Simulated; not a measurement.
# Single-point calculation of C2H5AlOS

System: C2H5AlOS, multiplicity 7.
Method: UKS r2SCANh/def2-mTZVPP.

Some settings of this run were made unusual or wrong on purpose. The geometry comes from this level: PBE0-D4/def2-TZVP.

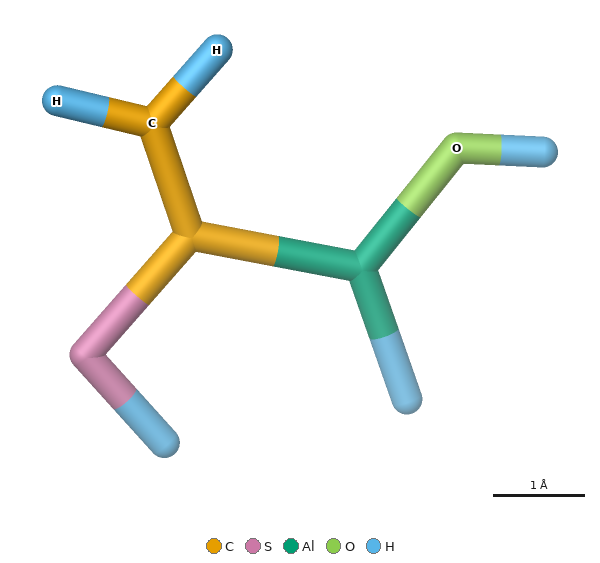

The input geometry (stick view, seen at a tilt). Sticks mark near contacts.

The input:
```yaml
crystal:
  periodic: [false, false, false]
  atoms:
    - {symbol: C, position_ang: [0.308933, 1.001175, 1.365234]}
    - {symbol: C, position_ang: [-0.294454, -0.025396, 0.755360]}
    - {symbol: S, position_ang: [-1.442835, -1.028119, 1.634091]}
    - {symbol: Al, position_ang: [0.079967, -0.430063, -1.100377]}
    - {symbol: O, position_ang: [1.194948, 0.575885, -1.881266]}
    - {symbol: H, position_ang: [1.016627, 1.617756, 0.820931]}
    - {symbol: H, position_ang: [0.131761, 1.268316, 2.405296]}
    - {symbol: H, position_ang: [-1.747677, -1.869894, 0.632337]}
    - {symbol: H, position_ang: [-0.627677, -1.642101, -1.835919]}
    - {symbol: H, position_ang: [1.463607, 0.481343, -2.792787]}
basis:
  gaussian: {orbitals: def2-mTZVPP, point_charges: [{charge: 0.50, position_ang: [6.022, 0.617, 0.319]}]}
magnetization: {spin_polarized: true, initial_magnetization: 6}
hamiltonian: {xc: {name: r2SCANh}, pseudopotentials: {relativity: scalar}}
output: {forces: true}
```

Command:
```bash
dft run in.yaml --threads 4 --pin off --events-out ev --progress --plain --max-ram 10444MiB
```

Output:
```
Functional definition: r2SCANh
  name "r2SCANh"
  cite "Bursch, Neugebauer, Ehlert & Grimme, J. Chem. Phys. 156, 134105 (2022) doi:10.1063/5.0086040"
  cite "Furness, Kaplan, Ning, Perdew & Sun, J. Phys. Chem. Lett. 11, 8208 (2020) doi:10.1021/acs.jpclett.0c02405"
  cite "Furness, Kaplan, Ning, Perdew & Sun, J. Phys. Chem. Lett. 11, 9248 (2020) doi:10.1021/acs.jpclett.0c03077"
  parent r2scan
  parameter a = 0.1
  parameter k0 = 0.174
  parameter k1 = 0.065
  parameter a1 = 4.9479
  exchange = (1 - a)*r2scan_x(k0 = k0, k1 = k1, a1 = a1) + a*exact_x
  correlation = r2scan_c
1245 factors; integrals over basis functions are off by at most 1.0e-3 eV
mean field evaluation 1: about -21631.3061 eV, gradient 7.0e1 eV
mean field evaluation 2: about -21384.5812 eV, gradient 1.9e2 eV
mean field evaluation 4: about -21574.2325 eV, gradient 9.4e1 eV
mean field evaluation 8: about -21655.5840 eV, gradient 1.3e1 eV
mean field evaluation 16: about -21656.9998 eV, gradient 1.1e-1 eV
mean field evaluation 32: about -21657.0010 eV, gradient 1.3e-7 eV
mean field evaluation 64: about -21656.7768 eV, gradient 4.4e0 eV
mean field evaluation 96: about -21656.2266 eV, gradient 1.3e0 eV
mean field evaluation 128: about -21653.7130 eV, gradient 1.7e1 eV
mean field evaluation 160: about -21656.5620 eV, gradient 8.1e-1 eV
mean field -21657.02954295 eV, -795.8811560415 hartree, gradient 1.8e-6 eV, S^2 12.023803; 20 other end points of the search recorded, 0 dependent functions left out
the calculation of the forces begins
reference -21657.02955835 eV, -795.8811566076 hartree; 30, 24 occupied and 106, 112 virtual orbitals, 1245 factors
Total energy: -21657.02955835 eV, -795.8811566076 hartree
Relativity: scalar
Atom 0 at     0.308933     1.001175     1.365234 Å, force     3.558026     5.295165     2.312163 eV/Å
Atom 1 at    -0.294454    -0.025396     0.755360 Å, force    -4.860635    -4.945030     1.900691 eV/Å
Atom 2 at    -1.442835    -1.028119     1.634091 Å, force     0.825468     1.015628     0.150363 eV/Å
Atom 3 at     0.079967    -0.430063    -1.100377 Å, force     0.041915    -0.088562     0.125829 eV/Å
Atom 4 at     1.194948     0.575885    -1.881266 Å, force     1.285894     1.156266    -0.988954 eV/Å
Atom 5 at     1.016627     1.617756     0.820931 Å, force     0.074723     0.190473     0.133256 eV/Å
Atom 6 at     0.131761     1.268316     2.405296 Å, force    -0.055733    -0.059968    -0.156080 eV/Å
Atom 7 at    -1.747677    -1.869894     0.632337 Å, force    -0.172807    -0.646890    -1.033321 eV/Å
Atom 8 at    -0.627677    -1.642101    -1.835919 Å, force    -0.940049    -2.002033    -1.780435 eV/Å
Atom 9 at     1.463607     0.481343    -2.792787 Å, force     0.285994     0.109236    -0.656478 eV/Å
Dipole moment:    -0.349609    -0.169098     0.079937 e Å
```

Outcome:

- outcome: converged
- total energy: −21657.0296 eV
- ⟨S²⟩: 12.024
- SCF solution under orbital rotations: stable
- largest force (length of the vector): 7.190 eV/Å
- dipole moment: 1.90 D
- hardware: 4 threads of Intel Xeon @ 2.80GHz, 23 GiB of memory available, shared host
- wall time: 49 s (CPU time 3 min)
- peak memory: 0.66 GiB

What went wrong:

The input was spoiled on purpose: spin. The program still converged, but the numbers can't be taken as results for the intended system.
